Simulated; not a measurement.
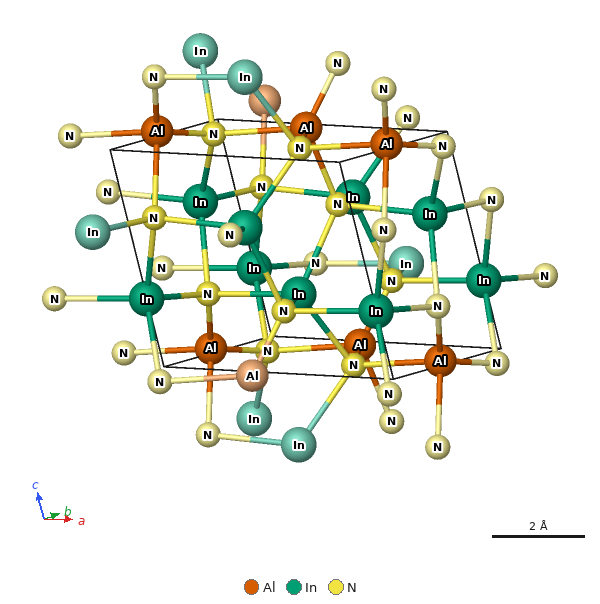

The structure as given in the input (ball-and-stick view of the cell of the calculation, set on other vectors, seen slightly off an axis; neighbours outside the cell are drawn fainter). An atom can appear more than once, as a periodic image.

# Single-point calculation, with input and output: AlIn2N3

The run: single-point calculation of AlIn2N3 (P1, 12 atoms in the cell). Method and program: DFT PBEsol, scalar-relativistic, plane waves, PAW, no spin polarisation.

The structure derives from a Materials Project entry. It belongs to a series of runs on one base structure; here: all Al atoms moved 0.3 A in one direction. Figures and captions count atoms from 1; the log counts them from 0 in places.

Input
```yaml
crystal:
  lattice:
    - [5.0935041006, -2.9313072999, 0.0]
    - [5.0935041006, 2.9313072999, 0.0]
    - [0.0, 0.0, 5.4450163397]
  atoms:
    - { symbol: Al, position: [0.3472312293, 0.6199156742, 0.9657511374] }
    - { symbol: Al, position: [0.6658091839, 0.3013377196, 0.4657511374] }
    - { symbol: In, position: [0.9871467336, 0.3434024904, 0.9919729563] }
    - { symbol: In, position: [0.6631681289, 0.0194238857, 0.9919729563] }
    - { symbol: In, position: [0.0102451838, 0.6723468308, 0.4919729563] }
    - { symbol: In, position: [0.3342237885, 0.9963254355, 0.4919729563] }
    - { symbol: "N", position: [0.9692307543, 0.3406419325, 0.3895537746] }
    - { symbol: "N", position: [0.6659286868, 0.037339865, 0.3895537746] }
    - { symbol: "N", position: [0.0281611631, 0.6751073887, 0.8895537746] }
    - { symbol: "N", position: [0.3314632306, 0.9784094562, 0.8895537746] }
    - { symbol: "N", position: [0.3658564301, 0.6407141892, 0.3431954009] }
    - { symbol: "N", position: [0.6315354873, 0.375035132, 0.8431954009] }
basis:
  ecutwfc: 420
kpoints:
  mp_grid: { grid: [6, 6, 6] }
hamiltonian:
  xc: pbesol
scf:
  occupations: { method: gaussian, width: 0.05 }
output:
  forces: true
  stress: true
  eigenvalues: true
```

Machine: 2 threads of Intel Xeon @ 2.50GHz (Skylake/Cascade Lake), 32 GiB of memory available, shared host.

Launch command:
```bash
dft run input.yaml --threads 2 --pin off --max-ram 5120MiB --backend cpu --events-out ev --progress --plain --runs-dir out
```

Output
```
Engine: dft, x86_64-unknown-linux-gnu
Pseudopotentials: kind: paw
Pseudopotential: Al, paw, valence charge 3, recommended cutoff 420 eV (normal), Al.paw
Pseudopotential: In, paw, valence charge 13, recommended cutoff 420 eV (normal), In.paw
Pseudopotential: N, paw, valence charge 5, recommended cutoff 420 eV (normal), N.paw
Functional definition: PBEsol
  exchange = pbesol_x
  correlation = pbesol_c
Crystal: 12 atoms, lattice volume = 162.595 Å³
Basis set: ecut = 420 eV, 3199 PW (Γ), exchange–correlation on 80×80×80 points (8 copies of the dense FFT grid, shifted against one another)
Bands: 56, of which v1, the nominal top of the filled ones, is band 44 counted from 1 (43 counted from 0)
Symmetry: 1 space group operations
Space group: P1 (ITA 1), of the structure as read, at distance tolerance 5.5e-5 Å
k-points: 112 of 216 (time reversal used)
Non-local potential: Al, projectors of the file, l = 0: 2, l = 1: 2, l = 2: 1
Non-local potential: In, projectors of the file, l = 0: 2, l = 1: 2, l = 2: 2, l = 3: 2
Non-local potential: N, projectors of the file, l = 0: 2, l = 1: 2, l = 2: 1
PAW form: soft (Blöchl's): semilocal exchange-correlation on the pseudo side does not see the compensation charge
PAW frozen core: Al, regenerated for the run's functional, and the local potential with it (the file was generated under x = pbe(κ = 0.804, μ = 0.2195149727645171), c = pbe(β = 0.06672455060314922))
PAW frozen core: In, regenerated for the run's functional, and the local potential with it (the file was generated under x = pbe(κ = 0.804, μ = 0.2195149727645171), c = pbe(β = 0.06672455060314922))
PAW frozen core: N, regenerated for the run's functional, and the local potential with it (the file was generated under x = pbe(κ = 0.804, μ = 0.2195149727645171), c = pbe(β = 0.06672455060314922))
PAW one-centre angular grid: Al, 110 points (default); XC on 64 Gauss nodes
PAW one-centre angular grid: In, 590 points (default); XC on 64 Gauss nodes
PAW one-centre angular grid: N, 110 points (default); XC on 64 Gauss nodes
Initial density: superposition of atomic densities (neutral atoms: chi_scale 0, normalization atom), corrected by the library's trained network
Initial wavefunctions: pseudopotential atomic-orbital guess
Functional: x = pbesol(κ = 0.804, μ = 0.12345679012345678), c = pbesol(β = 0.046)
SCF iter   1: F=—  HF=-25425.414759 eV  |F-HF|=—  |Δ(HF+E_count)|=         —  Δρ=1.32e-2  dr2=3.12e-1  ethr=1.77e-3  ⟨swp⟩=6.5  Hψ=25134  notcnv=0  defer=177
preconditioner: auto → Resta (q_TF=auto, 2.463 Å⁻¹)  ε∞=4.5  [insulator: Δε(μ)=0.547 eV  Ē_g=14.561 eV  σ=0.050 eV  W_gap=1.00  n_scr=40 (ndim 8)  ℏωp=27.3 eV  f_vac=0.001  D(μ)=0.00/eV (n_scr^D=0)  ε∞_Penn≈4.5]
SCF iter   2: F=—  HF=-25425.344362 eV  |F-HF|=—  |Δ(HF+E_count)|=   7.04e-2  Δρ=4.77e-3  dr2=4.82e-2  ethr=3.54e-4  ⟨swp⟩=2.7  Hψ=9360  notcnv=0  defer=549
SCF iter   3: F=—  HF=-25425.332508 eV  |F-HF|=—  |Δ(HF+E_count)|=   1.19e-2  Δρ=8.24e-4  dr2=1.09e-3  ethr=5.48e-5  ⟨swp⟩=2.0  Hψ=8514  notcnv=0  defer=213
automatic band count: iteration 3 solves 53 bands in place of 56: the levels show a gap, and the empty bands left out lie too high to hold charge; the band table lists the bands solved (type scf.n_extra_bands for more)
SCF iter   4: F=—  HF=-25425.332329 eV  |F-HF|=—  |Δ(HF+E_count)|=   1.79e-4  Δρ=1.29e-4  dr2=2.75e-5  ethr=1.24e-6  ⟨swp⟩=2.0  Hψ=7762  notcnv=0  defer=213
SCF iter   5: F=—  HF=-25425.332273 eV  |F-HF|=—  |Δ(HF+E_count)|=   5.56e-5  Δρ=3.78e-5  dr2=2.61e-6  ethr=3.13e-8  ⟨swp⟩=2.1  Hψ=9016  notcnv=0  defer=213
SCF iter   6: F=—  HF=-25425.332275 eV  |F-HF|=—  |Δ(HF+E_count)|=   1.26e-6  Δρ=8.79e-6  dr2=1.18e-7  ethr=2.97e-9  ⟨swp⟩=2.9  Hψ=11691  notcnv=0  defer=213
SCF iter   7: F=-25425.332275 eV  HF=-25425.332275 eV  |F-HF|=9.09e-11  |Δ(HF+E_count)|=   5.07e-8  Δρ=2.12e-6  dr2=7.98e-9  ethr=1.14e-10  ⟨swp⟩=8.9  Hψ=22276  notcnv=0
SCF 1 converged in 7 iterations: F = -25425.332275 eV  dr2 = 7.98e-9
  greatest PAW one-centre occupation: 0.984 electrons in one spin orbital (limit 2), on the In atom at site 3 (counted from 0), in its partial waves of l = 2
SCF converged after 7 iterations
Free energy (F): -25425.332275 eV
Harris-Foulkes:  -25425.332275 eV  (|F-HF|=9.09e-11)
Internal energy: -25425.332275 eV  (E = F + TS)
E sigma→0 (E₀):  -25425.332275 eV
Fermi energy:    9.462086 eV
--- Per-component energies (eV) ---
  E_band       = 18.201246
  E_kinetic    = 1813.155209
  E_local      = -5751.287653  (includes V_loc(G=0)·N_el)
  E_nonlocal   = 1778.421503
  E_hartree    = 2222.315679
  E_xc         = -1289.337946
  E_vxc        = -913.960836  (∫ρ·V_xc dr)
  E_paw        = -17993.719829  (= ΣΔE_a)
  E_vpaw       = -1352.763705  (= ΣTr[D̂ρ^β])
  E_aug_tail   = 0.000646  (compensation charges beyond the density's cutoff)
  E_ewald      = -6206.030365
  E_core_change = 1.150481  (= ΣΔE_core)
  E_smearing   = -0.000000  (= −TS)
  E_closure    = -0.000000  (closes the sum)
  Σ components = -25425.332275   (vs F -25425.332275, Δ=0.00e0)
--- Forces (eV/Å), atoms counted from 1 ---
  atom   1  Al     2.86627737     3.66955972     3.01071074
  atom   2  Al     7.54693386     4.95720202     2.91005955
  atom   3  In    -0.26795303    -0.20861817    -0.09588274
  atom   4  In    -0.53716070    -0.31009363    -0.32782119
  atom   5  In    -0.13931583    -0.43041641    -0.27878038
  atom   6  In    -0.59521335    -0.22744701    -0.06203688
  atom   7  N     -0.61853878    -0.00686175    -0.11272446
  atom   8  N     -5.43041884    -3.34457155    -1.78488110
  atom   9  N     -1.23251773     0.71711563    -0.51197844
  atom  10  N     -0.54432165    -0.53370548    -0.09144675
  atom  11  N     -0.74694076    -0.85197980    -0.62670380
  atom  12  N     -0.30083484    -3.43018764    -2.02854602
  max |Σ_I F_I| component: 3.15e-5 eV/Å
--- Stress (GPa, compression-positive) ---
        6.557015       1.985007       2.015022
        1.985047       5.888423       2.322584
        2.015033       2.322571      -0.096193
  P = ⅓ Tr σ = 4.1164 GPa (41.164 kbar)
--- Band table (eV; the first three rows and the last of 112) ---
  k-point 0: bands = ["-6.1232", "-5.8369", "-5.5249", "-5.4177", "-5.2950", "-4.9435", "-4.2739", "-4.2070", "-4.1802", "-4.1249", "-4.1008", "-4.0716", "-4.0200", "-3.9853", "-3.9696", "-3.9202", "-3.8983", "-3.8841", "-3.8414", "-3.7897", "-3.7189", "-2.7151", "-2.3947", "-2.2185", "-1.9902", "-1.7946", "3.0944", "3.9405", "4.0919", "4.4172", "4.8120", "4.8894", "5.0169", "6.2872", "6.3694", "6.4674", "6.6654", "6.8817", "7.0391", "8.1229", "8.1815", "8.8020", "8.8455", "9.1322", "9.7920", "12.3795", "13.6797", "14.1816", "14.9166", "15.0605", "15.8123", "15.9337", "16.1367"]
  k-point 1: bands = ["-6.0948", "-5.8115", "-5.5085", "-5.3960", "-5.2822", "-4.9423", "-4.2593", "-4.2027", "-4.1725", "-4.1289", "-4.1042", "-4.0680", "-4.0278", "-3.9830", "-3.9751", "-3.9348", "-3.9018", "-3.8819", "-3.8338", "-3.7897", "-3.7327", "-2.8489", "-2.4121", "-2.2621", "-1.9936", "-1.8460", "3.3615", "3.8581", "4.1221", "4.3931", "4.5749", "4.7915", "4.8643", "6.2736", "6.4438", "6.7115", "6.7857", "7.1807", "7.3815", "8.1462", "8.2030", "8.2704", "8.8087", "8.8772", "10.5040", "12.4068", "13.9035", "14.3631", "14.9179", "15.0849", "15.6229", "15.7385", "15.8899"]
  k-point 2: bands = ["-6.0384", "-5.7571", "-5.4752", "-5.3443", "-5.2635", "-4.9357", "-4.2270", "-4.1961", "-4.1589", "-4.1310", "-4.1044", "-4.0611", "-4.0298", "-3.9863", "-3.9712", "-3.9473", "-3.8913", "-3.8709", "-3.8352", "-3.7861", "-3.7605", "-3.2413", "-2.4281", "-2.3201", "-1.9940", "-1.9177", "3.5598", "3.6570", "4.1991", "4.3034", "4.6204", "4.8258", "5.0796", "5.8245", "6.0431", "6.8902", "7.3446", "7.5047", "7.7788", "8.0326", "8.2771", "8.3629", "8.7304", "8.7682", "11.3561", "12.3901", "14.4002", "14.6278", "14.9274", "15.0666", "15.2106", "15.2833", "15.5870"]
  k-point 111: bands = ["-5.9903", "-5.7334", "-5.4120", "-5.2887", "-5.1798", "-4.9315", "-4.1975", "-4.1942", "-4.1616", "-4.1373", "-4.0941", "-4.0389", "-4.0189", "-3.9786", "-3.9236", "-3.9163", "-3.8689", "-3.8145", "-3.7976", "-3.7648", "-3.2613", "-3.1991", "-3.0198", "-2.8639", "-2.4053", "-2.2948", "3.2963", "3.4304", "4.3699", "4.4549", "4.9824", "5.2221", "6.6868", "6.8395", "7.0225", "7.0579", "7.3018", "7.3552", "7.5162", "7.6096", "7.7500", "8.0179", "8.0994", "8.3011", "12.7014", "12.8945", "13.2972", "13.4621", "13.8399", "14.0416", "15.0898", "15.1815", "15.7391"]
```

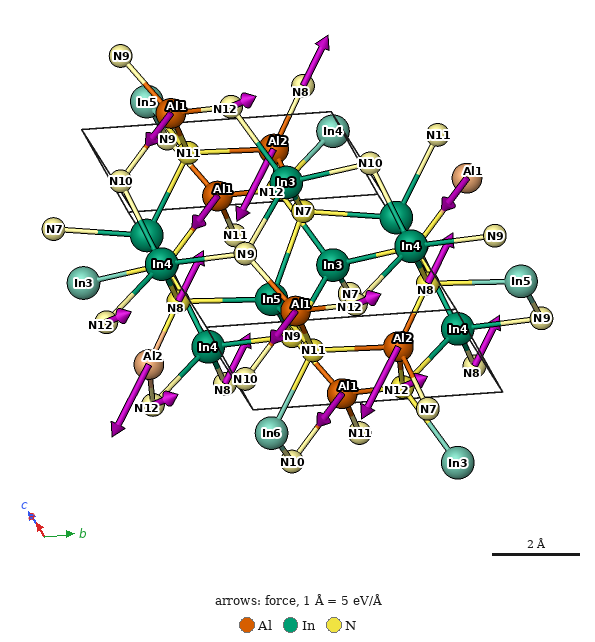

Forces on the atoms as pink arrows (ball-and-stick view of the cell of the calculation, set on other vectors, seen at an oblique angle; neighbours outside the cell are drawn fainter; atoms are numbered from 1 in the order of the input); the smallest are left out. The largest act on Al2 (9.49 eV/Å); N8 (6.62 eV/Å); Al1 (5.54 eV/Å); N12 (4.00 eV/Å). The geometry is not a stationary point of this energy.

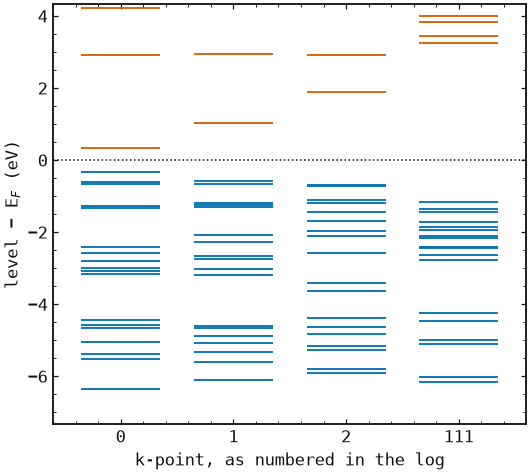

Kohn–Sham levels near the Fermi level (dotted) at the few k-points that the log prints; levels within 0.02 eV of each other stand side by side. Among these points the highest filled and lowest empty levels are 0.66 eV apart, which is the gap on the mesh.

Key numbers

```tsv
quantity	value
outcome	converged
space group (tolerance 0.01 Å)	P1 (1)
electrons treated	88
free energy	−25425.3323 eV
Fermi energy	9.462 eV
gap on the k-point mesh	0.66 eV
pressure	4.12 GPa
largest force (length of the vector)	9.487 eV/Å
wall time	45 s (CPU time 89 s)
peak memory	0.96 GiB
```
